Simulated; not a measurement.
# Run report: V2Pb3O8, field-gradient calculation (part 1 of 2)

V2Pb3O8 (C2, 13 atoms in the cell), computed with DFT, r2SCAN, plane-wave PAW, default files, scalar-relativistic, frozen cores, no spin polarisation.

It belongs to a series of runs on one base structure; here: functional r2SCAN at the relaxed positions. Figures and captions count atoms from 1; the log counts them from 0 in places.

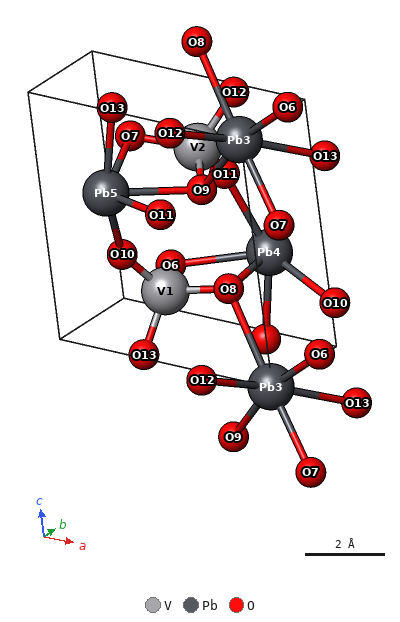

*The structure as given in the input (ball-and-stick view of the cell of the calculation, seen slightly off an axis; bonded neighbours outside the cell are drawn too; atoms are numbered from 1 in the order of the input).*

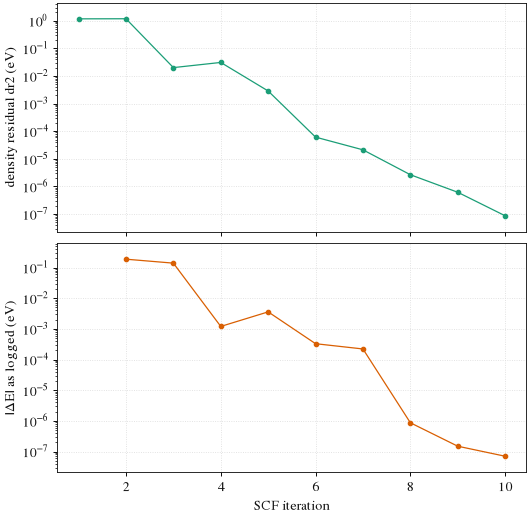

*Convergence of the self-consistent field: density residual dr2 and size of the energy change against the SCF iteration.*

The residual falls almost steadily, with no more than small rises.

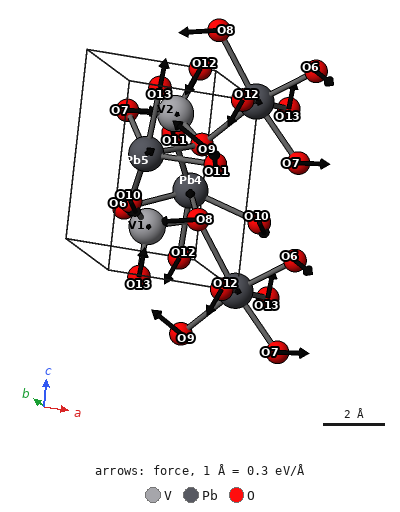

*Forces on the atoms as black arrows (ball-and-stick view of the cell of the calculation, seen slightly off an axis; bonded neighbours outside the cell are drawn too; atoms are numbered from 1 in the order of the input).*

The largest act on O8, O9 (0.41 eV/Å); O6, O7 (0.33 eV/Å); O10, O11, O12, O13 (0.31 eV/Å). The geometry is not a stationary point of this energy.

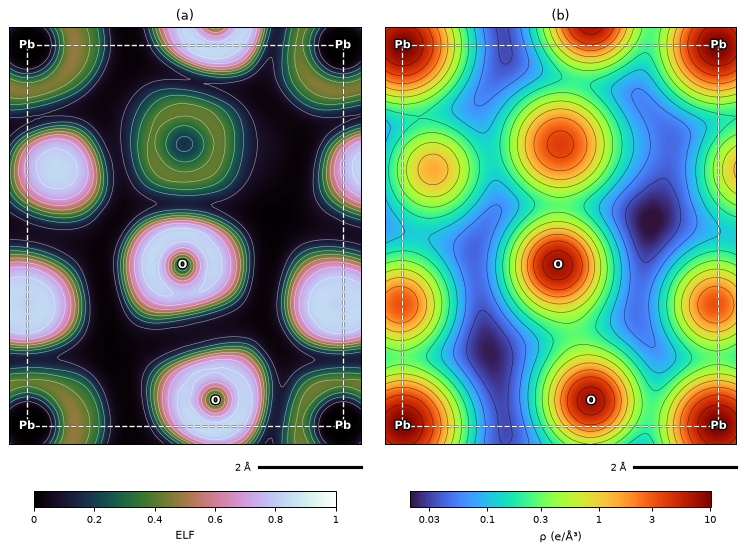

*(a) ELF; (b) valence pseudo-density on the (100) plane of the conventional cell.*

The section cuts through Pb and O sites. Pb–O (2.55 Å): ρ at the midpoint is about 0.28 e/Å³; the ELF is about 0.15 at the midpoint, which marks ionic bonding with no shared pair. Away from the nuclei the density in this plane falls to 0.02 e/Å³ at its lowest. In a PAW calculation such maps are meaningful between the atoms, not at the nuclei.

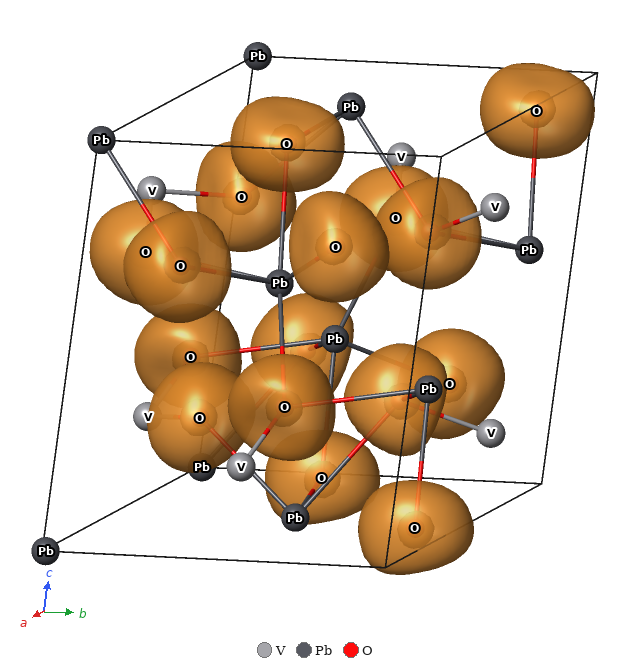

*Isosurface of the ELF at 0.65 (orange), seen slightly off an axis. Core shells and regions of very low density are left out. Sticks mark near contacts. The outline is the cell set on symmetry axes.*

Along the contacts the grid gives the following. V–O (1.71 Å): the ELF is about 0.30 at the midpoint.

The input and output of the run follow.

**Input**
```yaml
crystal:
  lattice:
    - [4.6739977549, -3.0955, 0.0]
    - [4.6739977549, 3.0955, 0.0]
    - [-3.3437702412, 0.0, 6.6686430834]
  atoms:
    - { symbol: V, position: [0.4037407715, 0.4117760459, 0.2062654092] }
    - { symbol: V, position: [0.5882239541, 0.5962592285, 0.7937345908] }
    - { symbol: Pb, position: [-0.0098416229, 0.0098416229, 0.0] }
    - { symbol: Pb, position: [0.8189880508, 0.7458144107, 0.3879206682] }
    - { symbol: Pb, position: [0.2541855893, 0.1810119492, 0.6120793318] }
    - { symbol: O, position: [0.3310402544, 0.7558466888, 0.2401292283] }
    - { symbol: O, position: [0.2441533112, 0.6689597456, 0.7598707717] }
    - { symbol: O, position: [0.7476246594, 0.3039733577, 0.3004995476] }
    - { symbol: O, position: [0.6960266423, 0.2523753406, 0.6995004524] }
    - { symbol: O, position: [0.2357576047, 0.3554022914, 0.3303317133] }
    - { symbol: O, position: [0.6445977086, 0.7642423953, 0.6696682867] }
    - { symbol: O, position: [0.769188411, 0.6796853346, 0.0378097626] }
    - { symbol: O, position: [0.3203146654, 0.230811589, 0.9621902374] }
kpoints:
  mp_grid: { grid: [5, 5, 4] }
scf:
  occupations: { method: fermi_dirac, width: 0.02 }
hamiltonian:
  xc: r2scan
  pseudopotentials: { kind: paw, frozen_core: stored }
output:
  forces: true
  stress: true
  populations: true
  efg: { quadrupole_moments_barn: { V: -0.052, O: -0.02558 } }
  write_density: true
  write_potential: true
  elf: true
  volumetric_format: npy
```

Command:
```bash
dft run input.yaml --threads 1 --pin off --max-ram 3072MiB --backend cpu --events-out ev --progress --plain --runs-dir out
```

**Log**
```
Pb: output.efg is read without spin–orbit coupling, which moves field gradients at and beside such atoms by some per cent and up to a factor of two; PAW files take it under magnetization.noncollinear and magnetization.spin_orbit
Engine: dft, x86_64-unknown-linux-gnu
Pseudopotentials: kind: paw
Pseudopotential: V, paw, valence charge 13, recommended cutoff 500 eV (meta_gga), V.paw
Pseudopotential: Pb, paw, valence charge 14, recommended cutoff 500 eV (meta_gga), Pb.paw
Pseudopotential: O, paw, valence charge 6, recommended cutoff 500 eV (meta_gga), O.paw
Functional definition: r2SCAN
  parameter k0 = 0.174
  parameter k1 = 0.065
  parameter a1 = 4.9479
  exchange = r2scan_x(k0 = k0, k1 = k1, a1 = a1)
  correlation = r2scan_c
Crystal: 13 atoms, lattice volume = 192.969 Å³
Basis set: ecut = 500 eV, 4903 PW (Γ), exchange–correlation on 180×180×240 points (64 copies of the dense FFT grid, shifted against one another)
Bands: 71, of which v1, the nominal top of the filled ones, is band 58 counted from 1 (57 counted from 0)
Symmetry: 2 space group operations
Space group: C2 (ITA 5), of the structure as read, at distance tolerance 5.8e-5 Å
k-points: 33 of 100 (time reversal used)
Non-local potential: V, projectors of the file, l = 0: 3, l = 1: 2, l = 2: 3, l = 3: 1
Non-local potential: Pb, projectors of the file, l = 0: 2, l = 1: 2, l = 2: 2, l = 3: 2
Non-local potential: O, projectors of the file, l = 0: 2, l = 1: 2, l = 2: 1
PAW form: soft (Blöchl's): semilocal exchange-correlation on the pseudo side does not see the compensation charge
PAW frozen core: V, as the file was generated: the input asks for it (`frozen_core: stored`)
PAW frozen core: Pb, as the file was generated: the input asks for it (`frozen_core: stored`)
PAW frozen core: O, as the file was generated: the input asks for it (`frozen_core: stored`)
PAW one-centre angular grid: V, 590 points (default); XC on 160 Gauss nodes
PAW one-centre angular grid: Pb, 590 points (default); XC on 160 Gauss nodes
PAW one-centre angular grid: O, 302 points (default); XC on 160 Gauss nodes
Initial density: superposition of atomic densities (neutral atoms: chi_scale 0, normalization atom), corrected by the library's trained network
Initial wavefunctions: pseudopotential atomic-orbital guess
Functional: x = r2scan, c = r2scan; τ floored in thin density (d = 2e-4 eV/Å³)
SCF iter   1: F=—  HF=-46151.439090 eV  |F-HF|=—  |Δ(HF+E_count)|=         —  Δρ=2.20e-2  dr2=1.17e0  dr2_τ=6.38e-1  ethr=1.77e-3  ⟨swp⟩=6.0  Hψ=8907  notcnv=0
preconditioner: auto → Resta (q_TF=auto, 2.506 Å⁻¹)  ε∞=4.7  [insulator: Δε(μ)=3.458 eV  Ē_g=13.925 eV  σ=0.020 eV  W_gap=1.00  n_scr=50 (ndim 8)  ℏωp=26.7 eV  f_vac=0.015  D(μ)=0.00/eV (n_scr^D=0)  ε∞_Penn≈4.7]
SCF iter   2: F=—  HF=-46151.625865 eV  |F-HF|=—  |Δ(HF+E_count)|=   1.87e-1  Δρ=2.37e-2  dr2=1.18e0  dr2_τ=1.08e-1  ethr=1.01e-3  ⟨swp⟩=3.0  Hψ=4819  notcnv=0  defer=295
SCF iter   3: F=—  HF=-46151.487106 eV  |F-HF|=—  |Δ(HF+E_count)|=   1.39e-1  Δρ=3.90e-3  dr2=2.01e-2  dr2_τ=1.22e-3  ethr=1.01e-3  ⟨swp⟩=2.0  Hψ=2974  notcnv=0  defer=295
SCF iter   4: F=—  HF=-46151.488309 eV  |F-HF|=—  |Δ(HF+E_count)|=   1.20e-3  Δρ=3.86e-3  dr2=3.09e-2  dr2_τ=1.87e-3  ethr=1.73e-5  ⟨swp⟩=2.0  Hψ=4096  notcnv=0  defer=295
SCF iter   5: F=—  HF=-46151.484729 eV  |F-HF|=—  |Δ(HF+E_count)|=   3.58e-3  Δρ=1.18e-3  dr2=2.86e-3  dr2_τ=1.48e-4  ethr=1.73e-5  ⟨swp⟩=2.0  Hψ=2974  notcnv=0  defer=295
SCF iter   6: F=—  HF=-46151.484401 eV  |F-HF|=—  |Δ(HF+E_count)|=   3.28e-4  Δρ=1.79e-4  dr2=6.11e-5  dr2_τ=8.96e-6  ethr=2.46e-6  ⟨swp⟩=2.0  Hψ=2983  notcnv=0  defer=295
SCF iter   7: F=—  HF=-46151.484180 eV  |F-HF|=—  |Δ(HF+E_count)|=   2.21e-4  Δρ=9.64e-5  dr2=2.12e-5  dr2_τ=9.81e-7  ethr=5.27e-8  ⟨swp⟩=2.0  Hψ=3559  notcnv=0  defer=295
SCF iter   8: F=—  HF=-46151.484181 eV  |F-HF|=—  |Δ(HF+E_count)|=   8.66e-7  Δρ=3.66e-5  dr2=2.66e-6  dr2_τ=1.71e-7  ethr=1.83e-8  ⟨swp⟩=2.0  Hψ=2673  notcnv=0  defer=295
SCF iter   9: F=—  HF=-46151.484181 eV  |F-HF|=—  |Δ(HF+E_count)|=   1.49e-7  Δρ=1.79e-5  dr2=6.17e-7  dr2_τ=7.87e-8  ethr=2.30e-9  ⟨swp⟩=2.0  Hψ=2963  notcnv=0  defer=295
SCF iter  10: F=-46151.484181 eV  HF=-46151.484181 eV  |F-HF|=6.26e-8  |Δ(HF+E_count)|=   7.02e-8  Δρ=6.20e-6  dr2=8.68e-8  dr2_τ=4.21e-9  ethr=8.62e-11  ⟨swp⟩=13.8  Hψ=18839  notcnv=0
SCF 1 converged in 10 iterations: F = -46151.484181 eV  dr2 = 8.68e-8
  greatest PAW one-centre occupation: 1.000 electrons in one spin orbital (limit 2), on the V atom at site 1 (counted from 0), in its partial waves of l = 0
SCF converged after 10 iterations
Free energy (F): -46151.484181 eV
Harris-Foulkes:  -46151.484181 eV  (|F-HF|=6.26e-8)
Internal energy: -46151.484181 eV  (E = F + TS)
E sigma→0 (E₀):  -46151.484181 eV
Fermi energy:    8.751339 eV
--- Per-component energies (eV) ---
  E_band       = -806.470907
  E_kinetic    = 2935.359526
  E_local      = -8887.814455  (includes V_loc(G=0)·N_el)
  E_nonlocal   = 1331.241039
  E_hartree    = 3529.072004
  E_xc         = -1467.542827
  E_vxc        = -1652.676906  (∫ρ·V_xc dr)
  E_paw        = -34803.995242  (= ΣΔE_a)
  E_vpaw       = -1702.506575  (= ΣTr[D̂ρ^β])
  E_aug_tail   = 0.008503  (compensation charges beyond the density's cutoff)
  E_vtau       = 111.785789  (kinetic-family band-sum trace: ∫τ·v_τ [+ j·A + Jᵃ·Aᵃ] dr)
  E_ewald      = -8787.812730
  E_smearing   = -0.000000  (= −TS)
  E_closure    = -0.000000  (closes the sum)
  Σ components = -46151.484181   (vs F -46151.484181, Δ=0.00e0)
--- Forces (eV/Å), atoms counted from 1 ---
  atom   1  V     -0.00654448    -0.04800387     0.00763154
  atom   2  V      0.00654448    -0.04800387    -0.00763154
  atom   3  Pb     0.00000000    -0.07150194     0.00000000
  atom   4  Pb    -0.09004175    -0.04756385    -0.06691070
  atom   5  Pb     0.09004175    -0.04756385     0.06691070
  atom   6  O     -0.18145449    -0.27220288    -0.06110614
  atom   7  O      0.18145449    -0.27220288     0.06110614
  atom   8  O     -0.06615902     0.38392157    -0.13616462
  atom   9  O      0.06615902     0.38392157     0.13616462
  atom  10  O      0.26865732    -0.03180563    -0.15845387
  atom  11  O     -0.26865732    -0.03180563     0.15845387
  atom  12  O     -0.10146900     0.05141423    -0.28994072
  atom  13  O      0.10146900     0.05141423     0.28994072
  max |Σ_I F_I| component: 1.72e-5 eV/Å
--- Stress (GPa, compression-positive) ---
       -0.447467       0.000000      -0.032450
        0.000000      -0.712849       0.000000
       -0.032452       0.000000      -0.410532
  P = ⅓ Tr σ = -0.5236 GPa (-5.236 kbar)
```

Timing: the run behind this (13 atoms in its input) took 4.7 min of wall time on one thread of AMD EPYC (Zen 3), with a peak memory of 1.1 GiB. The host was shared with other jobs. The program was a development build.
